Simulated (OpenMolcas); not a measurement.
**Sm²⁺ among point charges: CASSCF levels and susceptibility**

How does a field of 6 point charges split the states of Sm²⁺, and what χT follows?

Program: OpenMolcas 26.06. Level of theory: state-averaged CASSCF, spin-orbit coupling by RASSI with atomic mean-field integrals. These are calculated values, not measurements, unless marked.

## 1. The system

| Property | Result |
| --- | --- |
| Species | Sm²⁺ (samarium, Z = 62, 60 electrons) |
| Basis | ANO-RCC-VTZP [8s7p5d3f2g1h], 104 functions |
| Scalar Hamiltonian | DKH2, point nucleus |
| Inactive shells | 1s 2s 2p 3s 3p 3d 4s 4p 4d 5s 5p |
| Active space | 6 electrons in 7 orbitals (4f) |
| Some configurations of this space | 4f⁶ |
| Orbitals | optimised for the highest spin of each parity, averaged over all roots |

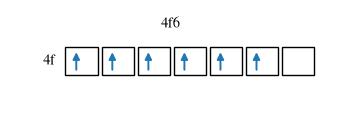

The shells outside the core, filled by Hund's rule for the drawing.

The ion sits among 6 point charges of -1 e arranged as an octahedron (Oh), 2.28 Å from the ion.

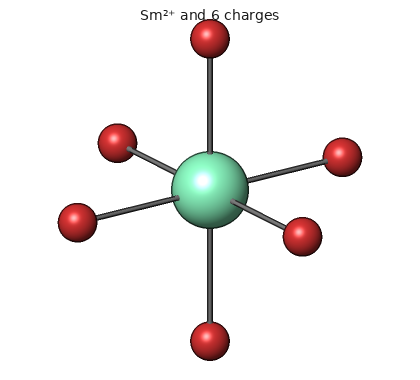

The ion and the point charges (red).

The work runs as a chain of OpenMolcas steps in one folder; each step below is one input file. Labels, J, g values, rates, χT and fits are worked out afterwards by a script from the matrices that RASSI stores. The input lists half of the charges; inversion (Group=XYZ) makes the rest.

## 2. Basis and integrals

File a.inp:

```
&GATEWAY
Coord
1

Sm 0.0 0.0 0.0
Basis=ANO-RCC-VTZP
Group=XYZ
NoMove
AngMom=0.0 0.0 0.0
AMFI
XField
3 Angstrom 0
2.280000 0.000000 0.000000 -1.000000
0.000000 2.280000 0.000000 -1.000000
0.000000 0.000000 2.280000 -1.000000
&SEWARD
```

On the command line:

```sh
OMP_NUM_THREADS=1 MOLCAS_MEM=2252 MOLCAS_PROJECT=a pymolcas a.inp > a.log
```

Standard output:

```text
Basis set label: SM.ANO-RCC...8S7P5D3F2G1H.

      Electronic valence basis set:
      ------------------
      Associated Effective Charge  62.000000 au
      Associated Actual Charge     62.000000 au
      Nuclear Model: Point charge

      Shell  nPrim  nBasis  Cartesian Spherical Contaminant
         s      25       8        X
         p      22       7        X
         d      15       5                 X
         f      11       3                 X
         g       4       2                 X
         h       2       1                 X
                  Relativistic Douglas-Kroll-Hess integrals:
                    - DKH order of Hamiltonian: 2
                    - DKH order of Properties : 0
                  Atomic mean-field integrals
```

## 3. CASSCF: septets of even parity, 7 roots

File a.inp:

```
&RASSCF
FileOrb=start.orb
Symmetry=1
Spin=7
nActEl=6 0 0
Inactive=15 12
Ras2=0 7
CIRoot=7 7 1
SDav=7
CIMx=300
Iter=120 100
PrWF=0.3
OrbListing=Nothing
MaxOrb=0
>>> COPY $Project.JobIph JOB001
```

On the command line:

```sh
OMP_NUM_THREADS=1 MOLCAS_MEM=2252 MOLCAS_PROJECT=a pymolcas a.inp > a.log
```

start.orb holds the contracted functions of the basis, ordered by shell, or the orbitals of the step before.

Standard output, cut to the lines that bear on the results:

```text
[...]
      Number of active orbitals                  7
[...]
      Spin quantum number                      3.0
[...]
      Active orbitals                            0   7
[...]
      Number of CSFs                             7
      Number of root(s) required                 7
[...]
      Convergence after 10 iterations
[...]
      Natural orbitals and occupation numbers for root  1
      sym 2:   1.000000   1.000000   1.000000  -0.000000   1.000000   1.000000   1.000000
      Natural orbitals and occupation numbers for root  2
      sym 2:   1.000000   1.000000   0.000000   1.000000   1.000000   1.000000   1.000000
      Natural orbitals and occupation numbers for root  3
      sym 2:   1.000000   1.000000   1.000000   1.000000   1.000000   1.000000   0.000000
::    RASSCF root number  1 Total energy: -10420.67005406
::    RASSCF root number  2 Total energy: -10420.67005406
::    RASSCF root number  3 Total energy: -10420.67005406
::    RASSCF root number  4 Total energy: -10420.66823954
::    RASSCF root number  5 Total energy: -10420.66823954
::    RASSCF root number  6 Total energy: -10420.66823954
::    RASSCF root number  7 Total energy: -10420.66657539
```

## 4. CASSCF: quintets of even parity, 140 roots

File a.inp:

```
&RASSCF
FileOrb=start.orb
Symmetry=1
Spin=5
nActEl=6 0 0
Inactive=15 12
Ras2=0 7
CIRoot=140 140 1
SDav=140
CIMx=300
Iter=120 100
PrWF=0.3
OrbListing=Nothing
MaxOrb=0
CIOnly
>>> COPY $Project.JobIph JOB002
```

Standard output, cut to the lines that bear on the results:

```text
[...]
      Number of active orbitals                  7
[...]
      Spin quantum number                      2.0
[...]
      Active orbitals                            0   7
[...]
      Number of CSFs                           140
      Number of root(s) required               140
[...]
      Natural orbitals and occupation numbers for root  1
      sym 2:   0.780032   0.920858   0.927843   0.759907   0.900720   0.891518   0.819122
      Natural orbitals and occupation numbers for root  2
      sym 2:   0.759905   0.920851   0.780031   0.927839   0.819122   0.891524   0.900728
      Natural orbitals and occupation numbers for root  3
      sym 2:   0.916264   0.902303   0.759428   0.910545   0.910550   0.841483   0.759428
::    RASSCF root number  1 Total energy: -10420.57077549
::    RASSCF root number  2 Total energy: -10420.57077549
::    RASSCF root number  3 Total energy: -10420.57077549
[...]
::    RASSCF root number 27 Total energy: -10420.55112139
::    RASSCF root number 28 Total energy: -10420.55112139
::    RASSCF root number 29 Total energy: -10420.55000880
::    RASSCF root number 30 Total energy: -10420.55000880
```

CIOnly: the orbitals of an earlier block are kept, and only the CI is solved.

## 5. CASSCF: triplets of even parity, 162 roots

File a.inp:

```
&RASSCF
FileOrb=start.orb
Symmetry=1
Spin=3
nActEl=6 0 0
Inactive=15 12
Ras2=0 7
CIRoot=162 162 1
SDav=588
CIMx=300
Iter=120 100
PrWF=0.3
OrbListing=Nothing
MaxOrb=0
CIOnly
>>> COPY $Project.JobIph JOB003
```

On the command line:

```sh
OMP_NUM_THREADS=1 MOLCAS_MEM=2252 MOLCAS_PROJECT=a pymolcas a.inp > a.log
```

Standard output, cut to the lines that bear on the results:

```text
[...]
      Number of active orbitals                  7
[...]
      Spin quantum number                      1.0
[...]
      Active orbitals                            0   7
[...]
      Number of CSFs                           588
      Number of root(s) required               162
[...]
      Natural orbitals and occupation numbers for root  1
      sym 2:   0.886048   0.857089   0.827417   0.833530   0.884387   0.883934   0.827595
      Natural orbitals and occupation numbers for root  2
      sym 2:   0.880374   0.860167   0.829142   0.824511   0.889624   0.884121   0.832061
      Natural orbitals and occupation numbers for root  3
      sym 2:   0.889540   0.860121   0.832090   0.824551   0.880341   0.884243   0.829114
::    RASSCF root number  1 Total energy: -10420.48732923
::    RASSCF root number  2 Total energy: -10420.48732923
::    RASSCF root number  3 Total energy: -10420.48732923
[...]
::    RASSCF root number 27 Total energy: -10420.47920286
::    RASSCF root number 28 Total energy: -10420.47907004
::    RASSCF root number 29 Total energy: -10420.47907004
::    RASSCF root number 30 Total energy: -10420.47907004
```

CIOnly: the orbitals of an earlier block are kept, and only the CI is solved.

## 6. Reference wave functions, singlets of even parity, 162 roots

File a.inp:

```
&RASSCF
FileOrb=start.orb
Symmetry=1
Spin=1
nActEl=6 0 0
Inactive=15 12
Ras2=0 7
CIRoot=162 162 1
SDav=490
CIMx=300
Iter=120 100
PrWF=0.3
OrbListing=Nothing
MaxOrb=0
CIOnly
>>> COPY $Project.JobIph JOB004
```

Standard output, cut to the lines that bear on the results:

```text
[...]
      Number of active orbitals                  7
[...]
      Spin quantum number                      0.0
[...]
      Active orbitals                            0   7
[...]
      Number of CSFs                           490
      Number of root(s) required               162
[...]
      Natural orbitals and occupation numbers for root  1
      sym 2:   0.882974   0.851351   0.833243   0.833243   0.882974   0.882974   0.833243
      Natural orbitals and occupation numbers for root  2
      sym 2:   1.056859   0.951540   0.625974   0.625939   1.056859   1.056858   0.625972
      Natural orbitals and occupation numbers for root  3
      sym 2:   1.052239   0.972190   0.947168   0.002367   1.052226   1.027529   0.946282
::    RASSCF root number  1 Total energy: -10420.44969008
::    RASSCF root number  2 Total energy: -10420.44687048
::    RASSCF root number  3 Total energy: -10420.44687014
[...]
::    RASSCF root number 27 Total energy: -10420.44115708
::    RASSCF root number 28 Total energy: -10420.44115708
::    RASSCF root number 29 Total energy: -10420.44115708
::    RASSCF root number 30 Total energy: -10420.44099091
```

CIOnly: the orbitals of an earlier block are kept, and only the CI is solved.

## 7. State interaction with spin-orbit coupling

File a.inp:

```
&RASSI
NrOfJobIphs=3 7 86 75
1 2 3 4 5 6 7
1 2 3 4 5 6 7 8 9 10 11 12 13 14 15 16 17 18 19 20 21 22 23 24 25 26 27
28 29 30 31 32 33 34 35 36 37 38 39 40 41 42 43 44 45 46 47 48 49 50 51
52 53 54 55 56 57 58 59 60 61 62 63 64 65 66 67 68 69 70 71 72 73 74 75
76 77 78 79 80 81 82 83 84 85 86
1 2 3 4 5 6 7 8 9 10 11 12 13 14 15 16 17 18 19 20 21 22 23 24 25 26 27
28 29 30 31 32 33 34 35 36 37 38 39 40 41 42 43 44 45 46 47 48 49 50 51
52 53 54 55 56 57 58 59 60 61 62 63 64 65 66 67 68 69 70 71 72 73 74 75
IphNames
JOB001
JOB002
JOB003
EJob
SpinOrbit
DIPRint=1.0
SOCoupling=1000.0
Subsets=2
Property=9
'ANGMOM' 1 'ANGMOM' 2 'ANGMOM' 3 'MLTPL  1' 1 'MLTPL  1' 2 'MLTPL  1' 3
'AMFI' 1 'AMFI' 2 'AMFI' 3
SOProperty=3
'ANGMOM' 1 'ANGMOM' 2 'ANGMOM' 3
```

On the command line:

```sh
OMP_NUM_THREADS=1 MOLCAS_MEM=2252 MOLCAS_PROJECT=a pymolcas a.inp > a.log
```

Standard output, cut to the lines that bear on the results:

```text
SPIN-FREE ENERGIES:
  (Shifted by EMIN (a.u.) =     -10420.6700540609)
 SF State       Relative EMIN(au)   Rel lowest level(eV)    D:o, cm**(-1)      L_eff
     1             0.0000000000        0.0000000000              0.0000         3.0
     2             0.0000000000        0.0000000000              0.0000         3.0
     3             0.0000000000        0.0000000000              0.0000         3.0
     4             0.0018145207        0.0493756227            398.2413         3.0
     5             0.0018145207        0.0493756227            398.2413         3.0
     6             0.0018145207        0.0493756227            398.2413         3.0
     7             0.0034786661        0.0946593267            763.4790         3.0
     8             0.0992785696        2.7015075032          21789.1275         2.0
     9             0.0992785696        2.7015075032          21789.1275         2.0
    10             0.0992785696        2.7015075032          21789.1275         2.0
[...]
Eigenvalues of complex Hamiltonian:
   -----------------------------------
  (Shifted by EMIN (a.u.) =     -10420.6700540609)
 SO State       Relative EMIN(au)   Rel lowest level(eV)    D:o, cm**(-1)     J-value
     1            -0.0127984759        0.0000000000              0.0000         0.1
     2            -0.0115514018        0.0339346133            273.7011         1.1
     3            -0.0115514019        0.0339346121            273.7011         0.7
     4            -0.0115514019        0.0339346122            273.7011         0.7
     5            -0.0097321483        0.0834390231            672.9811         2.0
     6            -0.0097321484        0.0834390219            672.9811         1.0
     7            -0.0089437842        0.1048915037            846.0070         1.9
     8            -0.0089437842        0.1048915038            846.0070         1.9
     9            -0.0089437842        0.1048915033            846.0070         1.2
    10            -0.0063518132        0.1754226287           1414.8789         2.4
    11            -0.0059192552        0.1871931315           1509.8144         2.4
[...]
```

Time for these steps: 2.1 min (1 thread, shared host).

Spin-free states, with their symmetry labels:

| state | degeneracy | E (cm-1) | free-ion L (%) |
| --- | --- | --- | --- |
| 7T1 | 3 | 0 | F (100) |
| 7T2 | 3 | 398 | F (100) |
| 7A2 | 1 | 763 | F (100) |
| 5T2 | 3 | 21789 | D (100) |
| 5E | 2 | 21936 | D (100) |
| 5T2 | 3 | 24662 | L (100) |
| 5E | 2 | 24704 | L (100) |
| 5T1 | 3 | 24827 | L (100) |
| 5T2 | 3 | 25008 | L (99) |
| 5E | 2 | 25384 | L (98) |
| 5T1 | 3 | 25402 | L (98) |
| 5A1 | 1 | 25431 | L (97) |
| 5A1 | 1 | 25979 | G (97) |
| 5T1 | 3 | 26047 | G (98) |
| 5E | 2 | 26103 | G (98) |
| 5T2 | 3 | 26347 | G (99) |
| 5T1 | 3 | 29916 | H (100) |
| 5T2 | 3 | 30097 | H (100) |
| 5E | 2 | 30454 | H (100) |
| 5T1 | 3 | 30530 | H (100) |
| 5A2 | 1 | 34400 | I (96) |
| 5T2 | 3 | 34435 | I (97) |
| 5E | 2 | 34461 | I (100) |
| 5T1 | 3 | 34558 | I (82) |

With spin-orbit coupling:

```csv
E (cm-1),Degeneracy,Label,2S+1,J,abs mJ (%)
0.0,1,A1,7,0.21,0 (99)
273.7,3,T1,7,1.10,1 (66)
673.0,2,E,7,2.03,2 (50)
846.0,3,T2,7,2.12,1 (64)
1415,1,A2,7,3.02,2 (100)
1510,3,T2,7,3.00,1 (42)
1541,3,T1,7,3.04,3 (41)
2158,3,T2,7,3.98,3 (57)
2351,2,E,7,4.02,2 (50)
2412,3,T1,7,4.00,1 (57)
2470,1,A1,7,4.01,0 (58)
3120,3,T1,7,4.98,3 (58)
3143,2,E,7,4.99,2 (50)
3206,3,T2,7,5.05,2 (33)
3333,3,T1,7,5.01,5 (34)
4076,2,E,7,5.98,0 (43)
4095,3,T2,7,5.98,1 (52)
4140,1,A2,7,5.99,2 (69)
4349,3,T2,7,5.94,5 (41)
4377,3,T1,7,5.96,4 (32)
4402,1,A1,7,5.97,4 (87)
18747,1,A1,5,0.02,0 (100)
19947,3,T1,5,1.01,1 (67)
21987,3,T2,5,2.00,1 (67)
```

The table of states holds 24 of 68 computed; the rest, higher up, is left out.

Powder χT (cm³ K/mol): 0.02 at 2 K, 0.04 at 5 K, 0.08 at 10 K, 0.15 at 20 K, 0.38 at 50 K, 0.76 at 100 K, 1.05 at 150 K, 1.26 at 200 K, 1.42 at 250 K, 1.56 at 300 K.

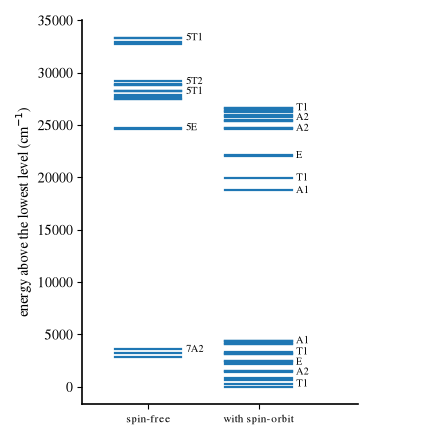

The states in the field without (left) and with (right) spin-orbit coupling.

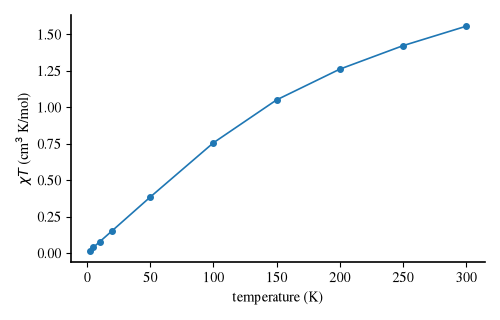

χT against temperature.

## 8. Outcome

```
                                            quantity                            value
                                              method                           CASSCF
                              spin-free ground state  7T1, 3-fold in its orbital part
first state of the same spin within the active space                  7T2 at 398 cm⁻¹
                                        lowest level                        1-fold A1
                                          next level                       273.7 cm⁻¹
                                         χT at 300 K                   1.56 cm³ K/mol
                           effective moment at 300 K                          3.53 μB
```

**Reading.** The spin-free ground state (7T1) comes to 100 % from free-ion F terms and keeps the highest spin of the shell. The quintets, triplets, singlets rest on orbitals optimised for another spin in at least one step, which raises them against the optimised states. Not all states of the active space went into the spin-orbit step. High states of lower spin are left out of the spin-orbit mixing, and CASSCF puts spin-flip levels too high. This is an electrostatic model: the charges have no orbitals.

The OpenMolcas run behind this took 2.1 min (wall time) on one thread (processor not recorded).
